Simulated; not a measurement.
System: FeNiO3.

Space group R3; the calculation finds a residual pressure of about 3 GPa at this fixed cell; spin-polarised. Net moment 8.0 μB in the 10-atom cell of the calculation; other magnetic orders weren't tried. Effective Hubbard U: 5.3 eV on Fe d and 6.2 eV on Ni d. The cell comes from a database of computed structures, not from a measurement.

```
Fe Ni O
1.0
     5.05170    0.00000    0.00000
    -2.52585    4.37490    0.00000
     0.00000    0.00000   13.74620
Fe Ni O
6 6 18
Direct
  0.66667 0.33333 0.48106
  0.33333 0.66667 0.81440
  0.00000 0.00000 0.14773
  0.00000 0.00000 0.84888
  0.66667 0.33333 0.18221
  0.33333 0.66667 0.51554
  0.66667 0.33333 0.98032
  0.00000 0.00000 0.64698
  0.33333 0.66667 0.31365
  0.66667 0.33333 0.68299
  0.00000 0.00000 0.34966
  0.33333 0.66667 0.01633
  0.30260 0.30222 0.75297
  0.96926 0.63555 0.08631
  0.63593 0.96888 0.41964
  0.98077 0.35305 0.58261
  0.64744 0.68639 0.91594
  0.31410 0.01972 0.24928
  0.98028 0.29439 0.24928
  0.64695 0.62772 0.58261
  0.31361 0.96105 0.91594
  0.99962 0.69740 0.75297
  0.66629 0.03074 0.08631
  0.33295 0.36407 0.41964
  0.69778 0.00038 0.75297
  0.36445 0.33371 0.08631
  0.03111 0.66705 0.41964
  0.37228 0.01923 0.58261
  0.03895 0.35256 0.91594
  0.70561 0.68590 0.24928
```

These are results of an electronic-structure code, DFT PBE+U, scalar-relativistic, plane waves, PAW, not measurements.

> Predict the deformation density (crystal less neutral atoms): where will charge gather?

Fe–O (1.93 Å): Δρ is +0.1 e/Å³ at the midpoint (close to a masked core, so read it with care).
Ni–O (2.01 Å): Δρ is −0.017 e/Å³ at the midpoint (close to a masked core, so read it with care).
Fe–Ni (2.78 Å): Δρ is −0.04 e/Å³ at the midpoint.
Fe–Fe (2.95 Å): Δρ is −0.02 e/Å³ at the midpoint.
Over the whole cell, outside the masked cores, the largest gain lies at the edge of the masked core of O, and the largest loss lies at the edge of the masked core of Ni.
The rearranged charge, half the integral of |Δρ|, is about 0.27 e an atom.
Bader charges: Fe +1.87, Ni +1.33 and O −1.07 e.

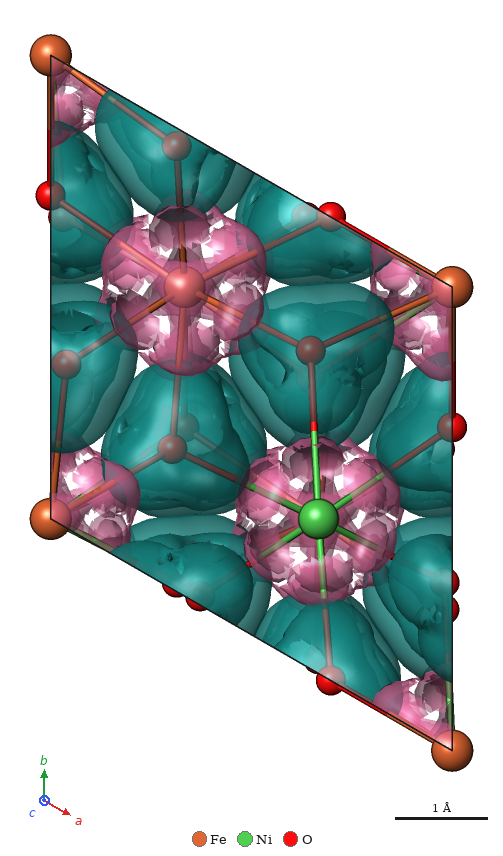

Computed deformation density: teal surfaces at +0.08 and pink ones at −0.08 e/Å³, in the conventional cell of the magnetic structure seen along the c axis (the regions close to the nuclei are left out).

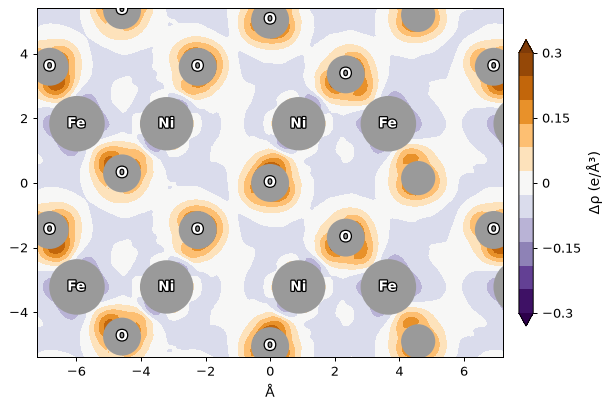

Computed deformation density: a map on the (11̄0) plane of the conventional cell of the magnetic structure, with grey discs over the atomic cores.

Cores are masked to 0.9 Å (Fe), 0.8 Å (Ni) and 0.6 Å (O).

In a PAW calculation such maps are meaningful between the atoms, not at the nuclei.

Run time: the run behind this (10 atoms in its input) took 3.5 min of wall time on 2 threads of Intel Xeon Platinum 8259CL (Skylake/Cascade Lake), with a peak memory of 1.5 GiB. Launch command: `dft run input.yaml --threads 2 --pin off --max-ram 4096MiB --backend cpu --events-out ev --progress --plain --runs-dir out`. The host was shared with other jobs. The program was a development build.
